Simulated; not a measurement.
# Collinear magnetic orders of NiH2O2

Wanted: the moments of NiH2O2 and the energy of each order that was tried.

Calculated with an electronic-structure code; LDA with U = 7.8 eV on Ni d; plane-wave spin-polarised DFT, collinear, default PAW files, self-consistent single point.

### Step 1. Set-up

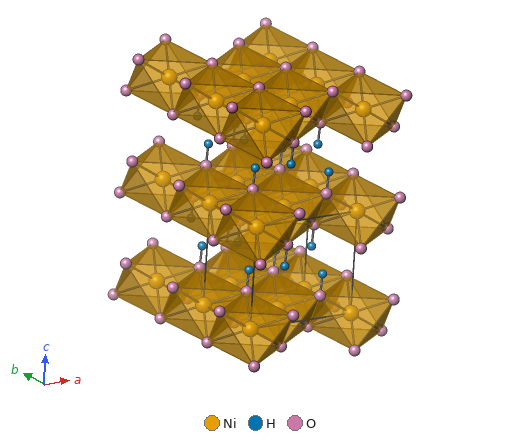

The cell as given, slightly off an axis (nickel orange, hydrogen blue, oxygen pink). 1×2×2 cells are drawn. This picture shows the conventional cell, with its axes. Some periodic images of atoms are drawn too.

### Step 2. Run 1 (ferro +)

A self-consistent run from these starting moments shows which magnetic state they lead to.

All moments start parallel, the simplest order.

input.yaml

```yaml
crystal:
  lattice:
    - [2.726516, -1.586721, 0.0]
    - [2.726516, 1.586721, 0.0]
    - [-0.305629, 0.0, 4.608637]
  atoms:
    - { symbol: Ni, position: [0.0, 0.0, 0.0], spin: 2.0 }
    - { symbol: H, position: [0.692452, 0.692452, 0.431985] }
    - { symbol: H, position: [0.307548, 0.307548, 0.568015] }
    - { symbol: O, position: [0.68067, 0.68067, 0.221188] }
    - { symbol: O, position: [0.31933, 0.31933, 0.778812] }
magnetization:
  spin_polarized: true
kpoints:
  mp_grid: { grid: [10, 10, 6] }
hamiltonian:
  xc: lda
  hubbard:
    sites: [{ species: Ni, l: d, u_eff: 7.8 }]
    projectors: ortho-atomic
scf:
  occupations: { method: fermi_dirac, width: 0.02 }
checkpoint:
  write: ground.run
  compress: false
  write_wavefunctions: false
  write_every: 100000
```

On the command line:

```sh
$ dft run input.yaml --threads 4 --pin off --max-ram 8192MiB --backend cpu --events-out ev --progress --plain --runs-dir out
```

Numbers of over 12 decimals in the logs are rounded to 6 here.

What it wrote:

```text
Engine: dft, aarch64-unknown-linux-gnu
Pseudopotentials: kind: paw
Pseudopotential: Ni, paw, valence charge 18, recommended cutoff 420 eV (normal), Ni.paw
Pseudopotential: H, paw, valence charge 1, recommended cutoff 420 eV (normal), H.paw
Pseudopotential: O, paw, valence charge 6, recommended cutoff 420 eV (normal), O.paw
Functional definition: SPW92
  exchange = slater_x
  correlation = pw_c
Crystal: 5 atoms, lattice volume = 39.876 Å³
Basis set: ecut = 420 eV, 773 PW (Γ)
Bands: 22, of which v1, the nominal top of the filled ones, is band 16 counted from 1 (15 counted from 0)
Symmetry: 4 space group operations
Space group: C2/m (ITA 12), of the structure as read, at distance tolerance 3.4e-5 Å
Magnetic group: BNS 12.58 (UNI 65), of the structure as read, at distance tolerance 3.4e-5 Å
k-points: 172 of 600
Non-local potential: Ni, projectors of the file, l = 0: 3, l = 1: 2, l = 2: 3, l = 3: 1
Non-local potential: H, projectors of the file, l = 0: 2, l = 1: 1
Non-local potential: O, projectors of the file, l = 0: 2, l = 1: 2, l = 2: 1
PAW form: soft (Blöchl's): semilocal exchange-correlation on the pseudo side does not see the compensation charge
PAW frozen core: Ni, regenerated for the run's functional, and the local potential with it (the file was generated under x = pbe(κ = 0.804, μ = 0.219515), c = pbe(β = 0.066725))
PAW frozen core: O, regenerated for the run's functional, and the local potential with it (the file was generated under x = pbe(κ = 0.804, μ = 0.219515), c = pbe(β = 0.066725))
PAW one-centre angular grid: Ni, 590 points (default); XC on 64 Gauss nodes
PAW one-centre angular grid: H, 110 points (default); XC on 64 Gauss nodes
PAW one-centre angular grid: O, 110 points (default); XC on 64 Gauss nodes
Initial density: superposition of atomic densities (chi_scale 0.1, normalization cell, long waves kept (reshape's long-wave potential 0.15 eV rms))
Starting moments: Σ|m| = 2 μB on 1 of 5 sites
Initial wavefunctions: pseudopotential atomic-orbital guess
Functional: x = slater, c = lda
SCF iter   1: F=—  HF=-6920.538446 eV  |F-HF|=—  |Δ(HF+E_count)|=         —  Δρ=3.50e-1 (↑9.32e-2 ↓3.50e-1)  dr2=6.33e1  dr2_m=6.72e0  M=0.339 μB ∫|m|=0.354 μB  β_m=0.30  ethr=3.10e-3  ⟨swp⟩=4.9  Hψ=32451  notcnv=0
preconditioner: auto → Kerker (q_TF=auto, 2.630 Å⁻¹)  [metal: Δε(μ)=0.006 eV  Ē_g=16.859 eV  σ=0.020 eV  W_gap=0.07  n_scr=14 (ndim 8)  ℏωp=28.8 eV  f_vac=0.003  D(μ)=1.98/eV (n_scr^D=22)]
spin=Collinear: Kerker preconditioning applied to the charge; magnetization (m = ρ↑ − ρ↓) channel mixes plain (no charge-response kernel on spin).
SCF iter   2: F=—  HF=-6911.463042 eV  |F-HF|=—  |Δ(HF+E_count)|=    9.08e0  Δρ=5.75e-2 (↑5.58e-2 ↓5.75e-2)  dr2=4.13e0  dr2_m=4.74e-1  M=1.995 μB ∫|m|=2.000 μB  β_m=1.00  ethr=3.10e-3  ⟨swp⟩=3.7  Hψ=21657  notcnv=0  defer=427
preconditioner: auto → none  [insulator: Δε(μ)=0.054 eV  Ē_g=15.277 eV  σ=0.020 eV  W_gap=0.59  n_scr=14 (ndim 8)  ℏωp=28.8 eV  f_vac=0.001  D(μ)=0.24/eV (n_scr^D=0)  ε∞_Penn≈4.6]
SCF iter   3: F=—  HF=-6910.756924 eV  |F-HF|=—  |Δ(HF+E_count)|=   7.06e-1  Δρ=3.95e-2 (↑2.77e-2 ↓3.95e-2)  dr2=6.28e-1  dr2_m=9.58e-2  M=2.000 μB ∫|m|=2.035 μB  β_m=1.00  ethr=3.10e-3  ⟨swp⟩=2.5  Hψ=15639  notcnv=0  defer=433
SCF iter   4: F=—  HF=-6911.198478 eV  |F-HF|=—  |Δ(HF+E_count)|=   4.42e-1  Δρ=2.69e-2 (↑1.57e-2 ↓2.69e-2)  dr2=1.43e-1  dr2_m=5.08e-2  M=2.000 μB ∫|m|=2.035 μB  β_m=1.00  ethr=1.96e-3  ⟨swp⟩=2.6  Hψ=14207  notcnv=0  defer=451
SCF iter   5: F=—  HF=-6911.783906 eV  |F-HF|=—  |Δ(HF+E_count)|=   5.85e-1  Δρ=1.33e-2 (↑5.41e-3 ↓1.33e-2)  dr2=5.61e-2  dr2_m=1.40e-2  M=2.000 μB ∫|m|=2.029 μB  β_m=1.00  ethr=4.46e-4  ⟨swp⟩=2.7  Hψ=15046  notcnv=0  defer=481
SCF iter   6: F=—  HF=-6912.133453 eV  |F-HF|=—  |Δ(HF+E_count)|=   3.50e-1  Δρ=9.98e-3 (↑3.27e-3 ↓9.98e-3)  dr2=5.20e-2  dr2_m=5.71e-3  M=2.000 μB ∫|m|=2.025 μB  β_m=0.30  ethr=1.75e-4  ⟨swp⟩=2.6  Hψ=12799  notcnv=0  defer=484
Mixer restart at iter 6: flushing history
spin-set hold released at iteration 6 (site moments contracting): the magnetisation degrees of freedom join the quasi-Newton model from the next iteration; the mixer history was flushed
SCF iter   7: F=—  HF=-6912.339481 eV  |F-HF|=—  |Δ(HF+E_count)|=   2.06e-1  Δρ=7.49e-3 (↑3.46e-3 ↓7.49e-3)  dr2=1.50e-2  dr2_m=7.68e-3  M=2.000 μB ∫|m|=2.024 μB  β_m=0.65  ethr=1.62e-4  ⟨swp⟩=2.0  Hψ=11646  notcnv=0  defer=485
SCF iter   8: F=—  HF=-6912.643064 eV  |F-HF|=—  |Δ(HF+E_count)|=   3.04e-1  Δρ=1.54e-2 (↑5.34e-3 ↓1.54e-2)  dr2=1.18e-1  dr2_m=1.05e-2  M=2.000 μB ∫|m|=2.022 μB  β_m=0.51  ethr=4.68e-5  ⟨swp⟩=2.6  Hψ=17124  notcnv=0  defer=487
SCF iter   9: F=—  HF=-6912.613568 eV  |F-HF|=—  |Δ(HF+E_count)|=   2.95e-2  Δρ=3.40e-3 (↑3.40e-3 ↓2.28e-3)  dr2=5.63e-4  dr2_m=2.81e-3  M=2.000 μB ∫|m|=2.019 μB  β_m=0.69  ethr=4.68e-5  ⟨swp⟩=3.1  Hψ=16901  notcnv=0  defer=488
SCF iter  10: F=—  HF=-6912.615431 eV  |F-HF|=—  |Δ(HF+E_count)|=   1.86e-3  Δρ=1.29e-3 (↑7.47e-4 ↓1.29e-3)  dr2=7.27e-4  dr2_m=1.71e-4  M=2.000 μB ∫|m|=2.017 μB  β_m=0.58  ethr=1.76e-6  ⟨swp⟩=2.2  Hψ=16529  notcnv=0  defer=489
SCF iter  11: F=—  HF=-6912.615263 eV  |F-HF|=—  |Δ(HF+E_count)|=   1.68e-4  Δρ=3.60e-4 (↑3.60e-4 ↓2.08e-4)  dr2=3.29e-5  dr2_m=2.25e-5  M=2.000 μB ∫|m|=2.017 μB  β_m=0.54  ethr=1.76e-6  ⟨swp⟩=2.0  Hψ=12534  notcnv=0  defer=489
SCF iter  12: F=—  HF=-6912.615262 eV  |F-HF|=—  |Δ(HF+E_count)|=   5.95e-7  Δρ=1.06e-4 (↑8.14e-5 ↓1.06e-4)  dr2=8.13e-7  dr2_m=3.00e-6  M=2.000 μB ∫|m|=2.017 μB  β_m=0.66  ethr=1.03e-7  ⟨swp⟩=2.0  Hψ=10841  notcnv=0  defer=489
SCF iter  13: F=—  HF=-6912.615264 eV  |F-HF|=—  |Δ(HF+E_count)|=   1.87e-6  Δρ=4.55e-5 (↑4.25e-5 ↓4.55e-5)  dr2=5.03e-7  dr2_m=5.99e-7  M=2.000 μB ∫|m|=2.016 μB  β_m=0.74  ethr=2.54e-9  ⟨swp⟩=2.2  Hψ=11109  notcnv=0  defer=489
SCF iter  14: F=—  HF=-6912.615265 eV  |F-HF|=—  |Δ(HF+E_count)|=   7.33e-7  Δρ=2.08e-5 (↑4.36e-6 ↓2.08e-5)  dr2=3.67e-8  dr2_m=4.31e-8  M=2.000 μB ∫|m|=2.016 μB  β_m=0.87  ethr=3.13e-10  ⟨swp⟩=1.7  Hψ=20897  notcnv=0
SCF iter  15: F=-6912.615266 eV  HF=-6912.615265 eV  |F-HF|=3.14e-8  |Δ(HF+E_count)|=   5.55e-7  Δρ=1.13e-5 (↑5.86e-6 ↓1.13e-5)  dr2=2.09e-8  dr2_m=1.52e-8  M=2.000 μB ∫|m|=2.016 μB  ethr=1.15e-10  ⟨swp⟩=3.0  Hψ=19187  notcnv=0
SCF 1 converged in 15 iterations: F = -6912.615266 eV  dr2 = 2.09e-8
  greatest PAW one-centre occupation: 1.003 electrons in one spin orbital (limit 2), on the Ni atom at site 0 (counted from 0), in its partial waves of l = 1
Symmetry: 2 space group operations
k-points: 304 of 600
Initial density: read from a saved state, or passed on in memory by an earlier SCF of this step, an earlier step, the calling program or the single point that the run made first
Starting moments: Σ|m| = 2 μB on 1 of 5 sites; this step starts from the density that it was given
Initial wavefunctions: those read from a saved state, or passed on in memory by an earlier step or the calling program
iter 1 solved again at ethr=6.53e-11 eV; its pass at ethr=3.13e-6 eV (dr2=2.09e-8 eV) is discarded
SCF iter   1: F=—  HF=-6912.615265 eV  |F-HF|=—  |Δ(HF+E_count)|=         —  Δρ=1.13e-5 (↑5.84e-6 ↓1.13e-5)  dr2=2.09e-8  dr2_m=1.52e-8  M=2.000 μB ∫|m|=2.016 μB  ethr=6.53e-11  ⟨swp⟩=1.0  Hψ=75195  notcnv=0
preconditioner: auto → none  [insulator: Δε(μ)=2.957 eV  Ē_g=15.454 eV  σ=0.020 eV  W_gap=1.00  n_scr=14 (ndim 8)  ℏωp=28.8 eV  f_vac=0.058  D(μ)=0.00/eV (n_scr^D=0)  ε∞_Penn≈4.5]
an SCF along what the orbitals of the run's state read of its open shells (or to have them read: on a GPU, or by another smearing), with 2 of the crystal's symmetry operations given up (304 k-points in place of 172), reached no lower state that the run goes on to. This is no proof of a minimum
SCF converged after 15 iterations
Magnetization: 2.0000 μB (17.0000 up, 15.0000 down)
Absolute magnetization: 2.0146 μB (∫|ρ↑−ρ↓|, with the PAW one-centre terms)
Spin contamination: 0.0018 ħ² per cell (⟨S²⟩ above its minimum at these occupations)
Per-site moments (μB) at R_I (Å): [(1.728599, 0.856502), (0.000847373, 0.400738), (0.000847373, 0.400738), (0.042860, 0.400738), (0.042860, 0.400738)]
Free energy (F): -6912.615266 eV
Harris-Foulkes:  -6912.615265 eV  (|F-HF|=3.14e-8)
Internal energy: -6912.615266 eV  (E = F + TS)
E sigma→0 (E₀):  -6912.615266 eV
Fermi energy:    7.162008 eV
--- Per-component energies (eV) ---
  E_band       = -552.803027
  E_kinetic    = 648.962739
  E_local      = -5801.529729  (includes V_loc(G=0)·N_el)
  E_nonlocal   = 746.278255
  E_hartree    = 2397.634883
  E_xc         = -242.667079
  E_vxc        = -313.047930  (∫ρ·V_xc dr)
  E_hubbard    = 0.987815  (on-site DFT+U / exact-exchange correction)
  E_vhub       = -30.214197  (the Hubbard potential's part of the band-sum identity)
  E_paw        = -1858.408644  (= ΣΔE_a)
  E_vpaw       = -598.515455  (= ΣTr[D̂ρ^β])
  E_aug_tail   = 0.003175  (compensation charges beyond the density's cutoff)
  E_ewald      = -2804.504644
  E_core_change = 0.627963  (= ΣΔE_core)
  E_smearing   = -0.000000  (= −TS)
  E_closure    = -0.000000  (closes the sum)
  Σ components = -6912.615266   (vs F -6912.615266, Δ=0.00e0)
Occupation matrices written to <dir>
```

Elapsed: 13 s, on 4 threads of Arm Neoverse V1, shared host; peak memory 1.1 GiB; 44 s of CPU time.

Reading the cycles: dr2 is the Hartree energy of the density residual (eV), the measure of convergence; HF is the Harris–Foulkes estimate of the energy, which meets the free energy F at convergence.

Site moment by atom:

| atom | site moment (μB) |
| --- | --- |
| Ni1 | 1.73 |
| H2 | 0.00 |
| H3 | 0.00 |
| O4 | 0.04 |
| O5 | 0.04 |

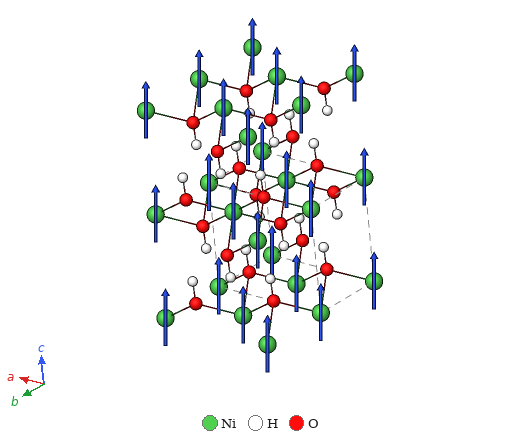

Site moment as arrows, the longest 1.73 μB. Up and down stand for the sign. Arrows give size and sign along the axis of quantisation, drawn up and down the page. 1×2×2 conventional cells are drawn. Some periodic images of atoms are drawn too.

The run ends ferromagnetic, with moments up to 1.73 μB.

### Step 3. Start 2: antiferro q=(1/2,1/2,1/2) +−

Wavevectors q are in fractions of the reciprocal vectors of the first cell as typed.

Now an order with opposed moments, at the same cutoff and smearing.

The shells start from the occupation matrices of the lowest run so far, in the hope that the orders share one orbital state.

The cell is doubled to 10 atoms to hold this order.

input.yaml

```yaml
crystal:
  lattice:
    - [5.453032, -3.173442, 0.0]
    - [5.453032, 0.0, 0.0]
    - [2.420887, -1.586721, 4.608637]
  atoms:
    - { symbol: Ni, position: [0.0, 0.0, 0.0], spin: 2.0 }
    - { symbol: Ni, position: [0.5, 0.0, 0.0], spin: -2.0 }
    - { symbol: H, position: [0.7840075, 0.692452, 0.431985] }
    - { symbol: H, position: [0.2840075, 0.692452, 0.431985] }
    - { symbol: H, position: [0.7159925, 0.307548, 0.568015] }
    - { symbol: H, position: [0.2159925, 0.307548, 0.568015] }
    - { symbol: O, position: [0.889406, 0.68067, 0.221188] }
    - { symbol: O, position: [0.389406, 0.68067, 0.221188] }
    - { symbol: O, position: [0.610594, 0.31933, 0.778812] }
    - { symbol: O, position: [0.110594, 0.31933, 0.778812] }
magnetization:
  spin_polarized: true
kpoints:
  mp_grid: { grid: [10, 10, 10] }
hamiltonian:
  xc: lda
  hubbard:
    occupation_matrices:
      a0_more:
        matrix:
          - [0.998, 0.0, 0.0, 0.0001, 0.0]
          - [0.0, 0.9979, 0.0, -0.0002, 0.0]
          - [0.0, 0.0, 0.9979, 0.0, 0.0001]
          - [0.0001, -0.0002, 0.0, 0.9977, 0.0]
          - [0.0, 0.0, 0.0001, 0.0, 0.9978]
      a0_less:
        matrix:
          - [0.996, -0.0034, 0.0, -0.0027, 0.0]
          - [-0.0034, 0.4563, 0.0, -0.4142, 0.0]
          - [0.0, 0.0, 0.4549, 0.0, 0.4179]
          - [-0.0027, -0.4142, 0.0, 0.68, 0.0]
          - [0.0, 0.0, 0.4179, 0.0, 0.6753]
    sites:
      - { site: 0, l: d, u_eff: 7.8, starting_ns: [{ spin: up, occupation_matrix: a0_more }, { spin: down, occupation_matrix: a0_less }] }
      - { site: 1, l: d, u_eff: 7.8, starting_ns: [{ spin: up, occupation_matrix: a0_less }, { spin: down, occupation_matrix: a0_more }] }
    projectors: ortho-atomic
scf:
  occupations: { method: fermi_dirac, width: 0.02 }
  lower_state_search: "off"
checkpoint:
  write: ground.run
  compress: false
  write_wavefunctions: false
  write_every: 100000
```

What it wrote:

```text
[...]
Crystal: 10 atoms, lattice volume = 79.752 Å³
Basis set: ecut = 420 eV, 1553 PW (Γ)
Bands: 44, of which v1, the nominal top of the filled ones, is band 32 counted from 1 (31 counted from 0)
Symmetry: 4 space group operations
[...]
k-points: 282 of 1000
[...]
Starting moments: Σ|m| = 4 μB on 2 of 10 sites
Starting magnetic order: antiferromagnet; a translation exchanges its spin sublattices: spin-degenerate at every k-point
[...]
the translation (0.5, 0, 0) carries every atom to within crystal.symmetry.tolerance of an atom of its element with the starting moment reversed, but both spin channels are solved: the dense FFT box has an odd point count along it
SCF iter   1: F=—  HF=-13837.115513 eV  |F-HF|=—  |Δ(HF+E_count)|=         —  Δρ=2.09e-1 (↑2.09e-1 ↓2.09e-1)  dr2=9.05e1  dr2_m=7.41e0  M=-0.000 μB ∫|m|=1.759 μB  β_m=0.30  ethr=3.10e-3  ⟨swp⟩=5.8  Hψ=93700  notcnv=0  defer=85
[...]
SCF iter   2: F=—  HF=-13827.129862 eV  |F-HF|=—  |Δ(HF+E_count)|=    9.99e0  Δρ=6.65e-2 (↑6.65e-2 ↓6.65e-2)  dr2=6.32e0  dr2_m=1.31e0  M=0.000 μB ∫|m|=3.775 μB  β_m=1.00  ethr=3.10e-3  ⟨swp⟩=4.0  Hψ=66723  notcnv=0  defer=2518
[...]
spin=Collinear: Resta preconditioning applied to the charge; magnetization (m = ρ↑ − ρ↓) channel mixes plain (no charge-response kernel on spin).
SCF iter   3: F=—  HF=-13825.462188 eV  |F-HF|=—  |Δ(HF+E_count)|=    1.67e0  Δρ=3.12e-2 (↑3.12e-2 ↓3.12e-2)  dr2=2.91e0  dr2_m=2.46e-3  M=0.000 μB ∫|m|=3.764 μB  β_m=0.30  ethr=3.10e-3  ⟨swp⟩=2.6  Hψ=44438  notcnv=0  defer=3246
[...]
SCF iter  15: F=-13825.229132 eV  HF=-13825.229132 eV  |F-HF|=1.41e-8  |Δ(HF+E_count)|=   7.04e-8  Δρ=2.88e-6 (↑2.88e-6 ↓2.87e-6)  dr2=5.53e-9  dr2_m=2.37e-9  M=0.000 μB ∫|m|=3.861 μB  ethr=2.74e-11  ⟨swp⟩=1.6  Hψ=67051  notcnv=0
SCF 1 converged in 15 iterations: F = -13825.229132 eV  dr2 = 5.53e-9
[...]
SCF converged after 15 iterations
an eigenvalue changed by more than its tolerance at an iteration that met the thresholds in force, so the SCF went on 1 time: the last check found none over its tolerance
Magnetization: 0.0000 μB (32.0000 up, 32.0000 down)
Absolute magnetization: 3.8638 μB (∫|ρ↑−ρ↓|, with the PAW one-centre terms)
[...]
Per-site moments (μB) at R_I (Å): [(1.728174, 0.856502), (-1.728174, 0.856502), (-0.000232302, 0.400738), (0.000232303, 0.400738), (0.000232303, 0.400738), (-0.000232302, 0.400738), (-0.014589, 0.400738), (0.014589, 0.400738), (0.014589, 0.400738), (-0.014589, 0.400738)]
Free energy (F): -13825.229132 eV
[...]
Internal energy: -13825.229132 eV  (E = F + TS)
E sigma→0 (E₀):  -13825.229132 eV
Fermi energy:    7.220315 eV
[...]
--- Specified on-site occupations, and those of the state reported ---
  electrons in the specified blocks: 16.5036 specified, 16.5071 found
  site 1 (l=d) ↑: largest change of an orbital's occupation 0.0016; electrons 3.2625 specified, 3.2627 found; spectral distance 0.0010
  site 0 (l=d) ↓: largest change of an orbital's occupation 0.0016; electrons 3.2625 specified, 3.2627 found; spectral distance 0.0010
[...]
Occupation matrices written to <dir>
```

It took 46 s on 4 threads; peak memory 1.7 GiB; 2.9 min of CPU time.

Site moment by atom:

| atom | site moment (μB) |
| --- | --- |
| Ni1 | 1.73 |
| Ni2 | -1.73 |
| H3 | 0.00 |
| H4 | 0.00 |
| H5 | 0.00 |
| H6 | 0.00 |
| O7 | -0.01 |
| O8 | 0.01 |
| O9 | 0.01 |
| O10 | -0.01 |

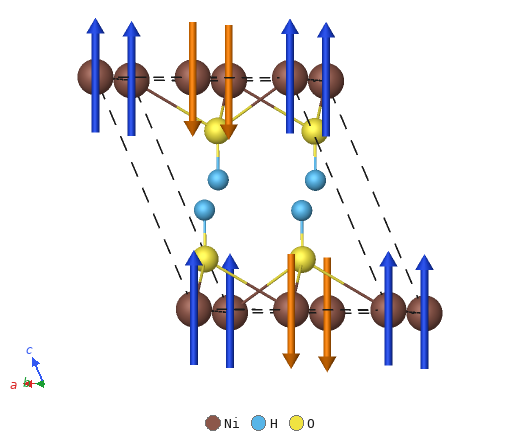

Site moment as arrows, the longest 1.73 μB. Up and down stand for the sign. Arrows give size and sign along the axis of quantisation, drawn up and down the page. The two directions have two colours. Bonds to atoms that aren't drawn are left out. Some periodic images of atoms are drawn too.

The run ends antiferromagnetic, with moments up to 1.73 μB, 0.140 meV an atom above the first run in free energy.

### Step 4. Order 3, typed as antiferro q=(1/2,1/2,0) +−

The density is converged from the given moments; the state reached depends on that start.

The shells start from the occupation matrices of the lowest run so far, in the hope that the orders share one orbital state.

This order needs a doubled cell of 10 atoms.

This run holds the same structure in another cell (c 5.442 → 4.619 Å, α 63.6 → 93.8°, β 57.9 → 93.3°).

input.yaml, the sections that differ from step 3:

```yaml
crystal:
  lattice:
    - [5.453032, -3.173442, 0.0]
    - [5.453032, 0.0, 0.0]
    - [-0.305629, 0.0, 4.608637]
  atoms:
    - { symbol: Ni, position: [0.0, 0.0, 0.0], spin: 2.0 }
    - { symbol: Ni, position: [0.5, 0.0, 0.0], spin: -2.0 }
    - { symbol: H, position: [0.0, 0.692452, 0.431985] }
    - { symbol: H, position: [0.5, 0.692452, 0.431985] }
    - { symbol: H, position: [0.0, 0.307548, 0.568015] }
    - { symbol: H, position: [0.5, 0.307548, 0.568015] }
    - { symbol: O, position: [0.0, 0.68067, 0.221188] }
    - { symbol: O, position: [0.5, 0.68067, 0.221188] }
    - { symbol: O, position: [0.0, 0.31933, 0.778812] }
    - { symbol: O, position: [0.5, 0.31933, 0.778812] }
kpoints:
  mp_grid: { grid: [5, 10, 6] }
# magnetization, hamiltonian, scf, checkpoint: as in step 3
```

What it wrote:

```text
[...]
Crystal: 10 atoms, lattice volume = 79.752 Å³
Basis set: ecut = 420 eV, 1565 PW (Γ)
Bands: 44, of which v1, the nominal top of the filled ones, is band 32 counted from 1 (31 counted from 0)
Symmetry: 4 space group operations
[...]
k-points: 96 of 300
[...]
Starting moments: Σ|m| = 4 μB on 2 of 10 sites
[...]
Free energy (F): -13825.229623 eV
[...]
Internal energy: -13825.229623 eV  (E = F + TS)
E sigma→0 (E₀):  -13825.229623 eV
Fermi energy:    7.159167 eV
[...]
--- Specified on-site occupations, and those of the state reported ---
  electrons in the specified blocks: 16.5036 specified, 16.5073 found
[...]
Occupation matrices written to <dir>
[key lines of the parts left out:]
SCF converged after 14 iterations
Magnetization: 0.0000 μB (32.0000 up, 32.0000 down)
```

Run time: 15 s. Hardware: 4 threads; peak memory 0.81 GiB; 54 s of CPU time.

(Continued in part 2 of 2.)

[Logs and program files are shortened in this print: banners, set-up blocks, solver, clock and traceback lines can be left out without a mark of their own.]

[Logs are printed without paths, hosts, clocks, repeated set-up lines and the standing remarks that a program may print on its own settings, such as how far it seeks lower states.]

[Hosts, paths, dates, database ids (printed as entryN), source tags and the programs' standing remarks are cut or masked in the printed files.]

[Where a cell is said to come from a database of computed structures, the database is the Materials Project.]
